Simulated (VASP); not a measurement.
## Run report: GdNi$_{2}$Si$_{2}$, efg calculation (part 1 of 3)

GdNi$_{2}$Si$_{2}$ (I4/mmm, 5 atoms in the cell), computed with Kohn-Sham DFT of a periodic cell, PBEsol, DFT+U, VASP PAW PBE potentials, recommended, spin-polarised (VASP 6.6.1).

The structure derives from a Materials Project entry.

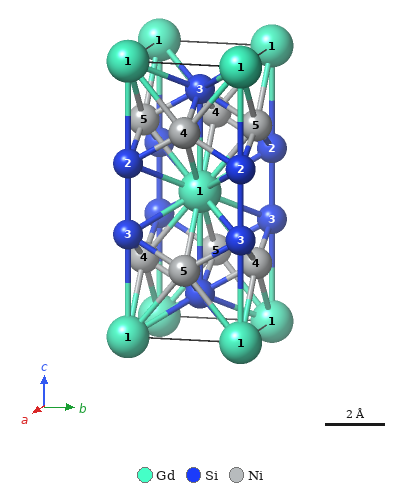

*The input geometry (ball-and-stick view of the cell 2 times as large as that of the calculation, set on its symmetry axes, seen slightly off an axis; atoms are numbered from 1 in the order of the input).*

INCAR:
```
SYSTEM = GdSi2Ni2
  ALGO = Fast
  EDIFF = 1E-7
  ENCUT = 200
  GGA = PS
  ISIF = 2
  ISMEAR = -1
  ISPIN = 2
  LASPH = .TRUE.
  LCHARG = .FALSE.
  LDAU = .TRUE.
  LDAUJ = 0 0 0
  LDAUL = 3 -1 -1
  LDAUPRINT = 1
  LDAUTYPE = 2
  LDAUU = 6 0 0
  LEFG = .TRUE.
  LMAXMIX = 6
  LORBIT = 11
  LREAL = .FALSE.
  LWAVE = .FALSE.
  MAGMOM = 7 0 0 0.8 0.8
  NELM = 150
  PREC = Accurate
  SIGMA = 0.05
```

KPOINTS:
```
k-points
0
G
  12 12 12
  0 0 0
```

POSCAR:
```
GdSi2Ni2
1.0
   -1.9845176400      1.9845176400      4.7653204000
    1.9845176400     -1.9845176400      4.7653204000
    1.9845176400      1.9845176400     -4.7653204000
Gd Si Ni
1 2 2
Direct
    0.0000000000      0.0000000000      0.0000000000
    0.6287599600      0.6287599600      0.0000000000
    0.3712400400      0.3712400400      0.0000000000
    0.2500000000      0.7500000000      0.5000000000
    0.7500000000      0.2500000000      0.5000000000
```

Run as:
```bash
cat potpaw_PBE.64/Gd/POTCAR potpaw_PBE.64/Si/POTCAR potpaw_PBE.64/Ni/POTCAR > POTCAR
mpirun -np 1 vasp_std > vasp.out
```

OSZICAR:
```
N       E                     dE             d eps       ncg     rms          rms(c)
DAV:   1     0.191980463286E+03    0.19198E+03   -0.10252E+04 20588   0.893E+02
DAV:   2    -0.158545340876E+02   -0.20783E+03   -0.18629E+03 21842   0.225E+02
DAV:   3    -0.375305525467E+02   -0.21676E+02   -0.21403E+02 24145   0.748E+01
DAV:   4    -0.381513456219E+02   -0.62079E+00   -0.61972E+00 28282   0.129E+01
DAV:   5    -0.381710697073E+02   -0.19724E-01   -0.19720E-01 27910   0.196E+00    0.161E+02
RMM:   6    -0.554099162991E+02   -0.17239E+02   -0.18939E+02 27287   0.862E+01    0.972E+01
RMM:   7    -0.387961123294E+02    0.16614E+02   -0.61581E+01 22160   0.422E+01    0.440E+01
RMM:   8    -0.396924473793E+02   -0.89634E+00   -0.66976E+00 24534   0.169E+01    0.173E+01
RMM:   9    -0.388480742308E+02    0.84437E+00   -0.68160E+00 25794   0.134E+01    0.672E+00
RMM:  10    -0.385577472835E+02    0.29033E+00   -0.10558E+00 25191   0.658E+00    0.275E+00
RMM:  11    -0.385649425616E+02   -0.71953E-02   -0.14869E-01 34170   0.138E+00    0.172E+00
RMM:  12    -0.385648645990E+02    0.77963E-04   -0.78673E-02 27565   0.158E+00    0.831E-01
RMM:  13    -0.385615367316E+02    0.33279E-02   -0.23108E-02 28901   0.949E-01    0.220E-01
RMM:  14    -0.385624710164E+02   -0.93428E-03   -0.91003E-03 35660   0.307E-01    0.159E-01
RMM:  15    -0.385626449252E+02   -0.17391E-03   -0.27840E-03 36923   0.170E-01    0.990E-02
RMM:  16    -0.385627126391E+02   -0.67714E-04   -0.12225E-03 36331   0.110E-01    0.741E-02
RMM:  17    -0.385627466987E+02   -0.34060E-04   -0.61056E-04 36739   0.771E-02    0.360E-02
RMM:  18    -0.385627723454E+02   -0.25647E-04   -0.33188E-04 37534   0.520E-02    0.117E-02
RMM:  19    -0.385627874646E+02   -0.15119E-04   -0.18157E-04 36276   0.366E-02    0.108E-02
RMM:  20    -0.385627960948E+02   -0.86302E-05   -0.98843E-05 36725   0.268E-02    0.681E-03
RMM:  21    -0.385628020920E+02   -0.59973E-05   -0.63794E-05 35154   0.198E-02    0.724E-03
RMM:  22    -0.385628050965E+02   -0.30045E-05   -0.37202E-05 34239   0.165E-02    0.274E-03
RMM:  23    -0.385628078706E+02   -0.27740E-05   -0.29503E-05 31274   0.118E-02    0.136E-03
RMM:  24    -0.385628094560E+02   -0.15854E-05   -0.17628E-05 27770   0.920E-03    0.759E-04
RMM:  25    -0.385628107369E+02   -0.12810E-05   -0.14479E-05 26955   0.761E-03    0.368E-04
RMM:  26    -0.385628115485E+02   -0.81151E-06   -0.95513E-06 25422   0.640E-03    0.428E-04
RMM:  27    -0.385628122846E+02   -0.73610E-06   -0.85348E-06 23365   0.545E-03    0.319E-04
RMM:  28    -0.385628127606E+02   -0.47602E-06   -0.57428E-06 23048   0.491E-03    0.281E-04
RMM:  29    -0.385628132344E+02   -0.47381E-06   -0.56327E-06 21423   0.442E-03    0.288E-04
RMM:  30    -0.385628135343E+02   -0.29989E-06   -0.38713E-06 21415   0.414E-03    0.527E-04
RMM:  31    -0.385628138718E+02   -0.33752E-06   -0.41044E-06 20945   0.389E-03    0.385E-04
RMM:  32    -0.385628140799E+02   -0.20813E-06   -0.27463E-06 20570   0.369E-03    0.305E-04
RMM:  33    -0.385628143313E+02   -0.25141E-06   -0.31515E-06 20998   0.358E-03    0.298E-04
RMM:  34    -0.385628144794E+02   -0.14810E-06   -0.20862E-06 19936   0.341E-03    0.382E-04
RMM:  35    -0.385628146671E+02   -0.18766E-06   -0.24592E-06 19313   0.328E-03    0.347E-04
RMM:  36    -0.385628147756E+02   -0.10845E-06   -0.16490E-06 19380   0.320E-03    0.308E-04
RMM:  37    -0.385628149209E+02   -0.14531E-06   -0.19905E-06 18914   0.309E-03    0.303E-04
RMM:  38    -0.385628149972E+02   -0.76365E-07   -0.12826E-06 18716   0.303E-03    0.343E-04
RMM:  39    -0.385628151152E+02   -0.11794E-06   -0.16792E-06 19240   0.299E-03    0.422E-04
RMM:  40    -0.385628151723E+02   -0.57122E-07   -0.10212E-06 18358   0.290E-03    0.332E-04
RMM:  41    -0.385628152654E+02   -0.93159E-07   -0.14029E-06 18550   0.288E-03    0.322E-04
RMM:  42    -0.385628153038E+02   -0.38403E-07   -0.84207E-07 18104   0.281E-03
   1 F= -.38562815E+02 E0= -.38549915E+02  d E =-.257999E-01  mag=     7.2150
```

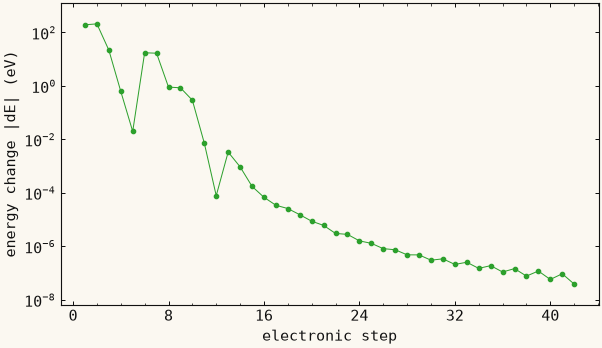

*Convergence of the self-consistent field: energy change |dE| against the electronic step.*

It takes 42 electronic steps. The density is held fixed in the first few steps, and dE rises again when its update begins.

Parts of OUTCAR:
```
SYSTEM = GdSi2Ni2
   EDIFF = 1E-7
   ENCUT = 200
   GGA = PS
   ISIF = 2
   ISMEAR = -1
   ISPIN = 2
   LASPH = .TRUE.
   LORBIT = 11
   LREAL = .FALSE.
   NELM = 150
   PREC = Accurate

 ion  position               nearest neighbor table
   1  0.000  0.000  0.000-   2 3.06   2 3.06   3 3.06   2 3.06   3 3.06   3 3.06   2 3.06   3 3.06
                             4 3.10   4 3.10   5 3.10   5 3.10   5 3.10   4 3.10   4 3.10   5 3.10
   2  0.629  0.629  0.000-   4 2.30   5 2.30   4 2.30   5 2.30   3 2.45   1 3.06   1 3.06   1 3.06
                             1 3.06
   3  0.371  0.371  0.000-   4 2.30   5 2.30   4 2.30   5 2.30   2 2.45   1 3.06   1 3.06   1 3.06
                             1 3.06
   4  0.250  0.750  0.500-   3 2.30   2 2.30   3 2.30   2 2.30   5 2.81   5 2.81   5 2.81   5 2.81
                             1 3.10   1 3.10   1 3.10   1 3.10
   5  0.750  0.250  0.500-   3 2.30   2 2.30   3 2.30   2 2.30   4 2.81   4 2.81   4 2.81   4 2.81
                             1 3.10   1 3.10   1 3.10   1 3.10

  LATTYP: Found a body centered tetragonal cell.
 ALAT       =     3.9690352800
 C/A-ratio  =     2.4012486984

  Lattice vectors:

 A1 = (  -1.9845176400,   1.9845176400,   4.7653204000)
 A2 = (   1.9845176400,  -1.9845176400,   4.7653204000)
 A3 = (   1.9845176400,   1.9845176400,  -4.7653204000)

Analysis of symmetry for initial positions (statically):
=====================================================================
 Subroutine PRICEL returns:
 Original cell was already a primitive cell.

 Routine SETGRP: Setting up the symmetry group for a
 body centered tetragonal supercell.

 Subroutine GETGRP returns: Found 16 space group operations
 (whereof 16 operations were pure point group operations)
 out of a pool of 16 trial point group operations.

The static configuration has the point symmetry D_4h.

Analysis of symmetry for dynamics (positions and initial velocities):
=====================================================================
 Subroutine PRICEL returns:
 Original cell was already a primitive cell.

 Routine SETGRP: Setting up the symmetry group for a
 body centered tetragonal supercell.

 Subroutine GETGRP returns: Found 16 space group operations
 (whereof 16 operations were pure point group operations)
 out of a pool of 16 trial point group operations.

The dynamic configuration has the point symmetry D_4h.

Analysis of structural, dynamic, and magnetic symmetry:
=====================================================================
 Subroutine PRICEL returns:
 Original cell was already a primitive cell.

 Routine SETGRP: Setting up the symmetry group for a
 body centered tetragonal supercell.

 Subroutine GETGRP returns: Found 16 space group operations
 (whereof 16 operations were pure point group operations)
 out of a pool of 16 trial point group operations.

The overall configuration has the point symmetry D_4h.

 Subroutine INISYM returns: Found 16 space group operations
 (whereof 16 operations are pure point group operations),
 and found     1 'primitive' translations

----------------------------------------------------------------------------------------

                                     Primitive cell

  volume of cell :      75.0692

  direct lattice vectors                    reciprocal lattice vectors
    -1.984517640  1.984517640  4.765320400     0.000000000  0.251950393  0.104924739
     1.984517640 -1.984517640  4.765320400     0.251950393  0.000000000  0.104924739
     1.984517640  1.984517640 -4.765320400     0.251950393  0.251950393  0.000000000

  length of vectors
     5.530361565  5.530361565  5.530361565     0.272925267  0.272925267  0.356311663

  position of ions in fractional coordinates (direct lattice)
     0.000000000  0.000000000  0.000000000
     0.628759960  0.628759960  0.000000000
     0.371240040  0.371240040  0.000000000
     0.250000000  0.750000000  0.500000000
     0.750000000  0.250000000  0.500000000

  ion indices of the primitive-cell ions
   primitive index   ion index
                 1           1
                 2           2
                 3           3
                 4           4
                 5           5

----------------------------------------------------------------------------------------

 KPOINTS: k-points

Automatic generation of k-mesh.
 Grid dimensions read from file:
 generate k-points for:   12   12   12

 Generating k-lattice:

  Cartesian coordinates                     Fractional coordinates (reciprocal lattice)
     0.000000000  0.020995866  0.008743728     0.083333333 -0.000000000  0.000000000
     0.020995866  0.000000000  0.008743728    -0.000000000  0.083333333  0.000000000
     0.020995866  0.020995866  0.000000000     0.000000000  0.000000000  0.083333333

  Length of vectors
     0.022743772  0.022743772  0.029692639

  Shift w.r.t. Gamma in fractional coordinates (k-lattice)
     0.000000000  0.000000000  0.000000000

 Subroutine IBZKPT returns following result:
 ===========================================

 Found    163 irreducible k-points:

 Following reciprocal coordinates:
            Coordinates               Weight
  0.000000  0.000000  0.000000      1.000000
  0.083333  0.000000 -0.000000      8.000000
  0.166667  0.000000 -0.000000      8.000000
  0.250000  0.000000  0.000000      8.000000
  0.333333  0.000000  0.000000      8.000000
  0.416667  0.000000 -0.000000      8.000000
  0.500000  0.000000  0.000000      4.000000
  0.083333  0.083333 -0.000000      8.000000
  0.166667  0.083333  0.000000     16.000000
  0.250000  0.083333  0.000000     16.000000
  0.333333  0.083333 -0.000000     16.000000
  0.416667  0.083333  0.000000     16.000000
  0.500000  0.083333  0.000000     16.000000
 -0.416667  0.083333  0.000000     16.000000
 -0.333333  0.083333  0.000000     16.000000
 -0.250000  0.083333  0.000000     16.000000
 -0.166667  0.083333 -0.000000     16.000000
 -0.083333  0.083333  0.000000      4.000000
  0.166667  0.166667  0.000000      8.000000
  0.250000  0.166667 -0.000000     16.000000
  0.333333  0.166667 -0.000000     16.000000
  0.416667  0.166667  0.000000     16.000000
  0.500000  0.166667  0.000000     16.000000
 -0.416667  0.166667  0.000000     16.000000
 [... further k-points ...]
   k-points           NKPTS =    163   k-points in BZ     NKDIM =    163   number of bands    NBANDS=     31
   number of dos      NEDOS =    301   number of ions     NIONS =      5
   total plane-waves  NPLWV =  21952
   dimension x,y,z NGX =    28 NGY =   28 NGZ =   28
   dimension x,y,z NGXF=    56 NGYF=   56 NGZF=   56
   ions per type =               1   2   2
   NGX,Y,Z   is equivalent  to a cutoff of   8.42,  8.42,  8.42 a.u.
   NGXF,Y,Z  is equivalent  to a cutoff of  16.83, 16.83, 16.83 a.u.
 SYSTEM =  GdSi2Ni2
   PREC   = accura    normal or accurate (medium, high low for compatibility)
   ISTART =      0    job   : 0-new  1-cont  2-samecut
   ICHARG =      2    charge: 1-file 2-atom 10-const
   ISPIN  =      2    spin polarized calculation?
   LNONCOLLINEAR =      F non collinear calculations
   LSORBIT =      F    spin-orbit coupling
   LASPH  =      T    aspherical Exc in radial PAW
   ENCUT  =  200.0 eV  14.70 Ry    3.83 a.u.   6.38  6.38  6.38*2*pi/ulx,y,z
   NELM   =    150;   NELMIN=  2; NELMDL= -5     # of ELM steps
   EDIFF  = 0.1E-06   stopping-criterion for ELM
   LREAL  =      F    real-space projection
   EDIFFG = 0.1E-05   stopping-criterion for IOM
   NSW    =      0    number of steps for IOM
   IBRION =     -1    ionic relax: 0-MD 1-quasi-New 2-CG
   NFREE  =      0    steps in history (QN), initial steepest desc. (CG)
   ISIF   =      2    stress and relaxation
   ISYM   =      2    0-nonsym 1-usesym 2-fastsym
   POTIM  = 0.5000    time-step for ionic-motion
   TEBEG  =    0.0;   TEEND  =   0.0 temperature during run
   PSTRESS=    0.0 pullay stress
   NELECT =      46.0000    total number of electrons
   NUPDOWN=      -1.0000    fix difference up-down
   EMIN   =  10.00;   EMAX   =-10.00  energy-range for DOS
   EFERMI =   0.00;   METHOD = LEGACY
   ISMEAR =    -1;   SIGMA  =   0.05  broadening in eV -4-tet -1-fermi 0-gaus
   EFERMI_NEDOS =   21; number of points for ismear=-14 and -15
   IALGO  =     68    algorithm
   IMIX   =      4    mixing-type and parameters
     AMIX     =   0.40;   BMIX     =  1.00
     AMIX_MAG =   1.60;   BMIX_MAG =  1.00
  volume/ion in A,a.u.               =      15.01       101.32
  Fermi-wavevector in a.u.,A,eV,Ry     =   1.390508  2.627679 26.307028  1.933512
  Thomas-Fermi vector in A             =   2.514436
   LORBIT       =     11    0 simple, 1 ext, 2 COOP (PROOUT), +10 PAW based schemes
 LDA+U is selected, type is set to LDAUTYPE =  2
   angular momentum for each species LDAUL =     3   -1   -1
   U (eV)           for each species LDAUU =   6.0  0.0  0.0
   J (eV)           for each species LDAUJ =   0.0  0.0  0.0
   GGA     = PS    functional components
   LHFCALC =     F    Hartree Fock is set to
   AEXX    =    0.0000 exact exchange contribution
   IVDW    =     0    specifies the selected vdW correction
   LEPSILON=     F    determine dielectric tensor
   LRPA    =     F    only Hartree local field effects (RPA)
 spin polarized calculation
 RMM-DIIS sequential band-by-band and
  energy-cutoff  :      200.00
  volume of cell :       75.07
 maximum number of plane-waves:       507
 NGX is ok and might be reduce to    28
   NGX = 13   NGY = 13   NGZ = 13

atom =   1  type =  1  l = 3

 onsite density matrix

spin component  1

  0.9909  0.0000  0.0003 -0.0000  0.0000 -0.0000  0.0000
  0.0000  0.9912  0.0000  0.0000  0.0000  0.0000 -0.0000
  0.0003  0.0000  0.9913  0.0000 -0.0000  0.0000  0.0000
 -0.0000  0.0000  0.0000  0.9918  0.0000 -0.0000  0.0000
  0.0000  0.0000 -0.0000  0.0000  0.9913  0.0000 -0.0003
 -0.0000  0.0000  0.0000 -0.0000  0.0000  0.9912 -0.0000
  0.0000 -0.0000  0.0000  0.0000 -0.0003 -0.0000  0.9909

spin component  2

  0.0030 -0.0000 -0.0005 -0.0000 -0.0000  0.0000 -0.0000
 -0.0000  0.0039 -0.0000  0.0000 -0.0000  0.0000  0.0000
 -0.0005 -0.0000  0.0036  0.0000  0.0000 -0.0000 -0.0000
 -0.0000  0.0000  0.0000  0.0036 -0.0000 -0.0000 -0.0000
 -0.0000 -0.0000  0.0000 -0.0000  0.0036 -0.0000  0.0005
  0.0000  0.0000 -0.0000 -0.0000 -0.0000  0.0041  0.0000
 -0.0000  0.0000 -0.0000 -0.0000  0.0005  0.0000  0.0030

 occupancies and eigenvectors
```

Cost: the VASP run behind this (5 atoms in its input) needed 13 min (wall time) on one MPI rank of Intel Xeon Platinum 8488C (Sapphire Rapids). The host was shared, so the time is rough.
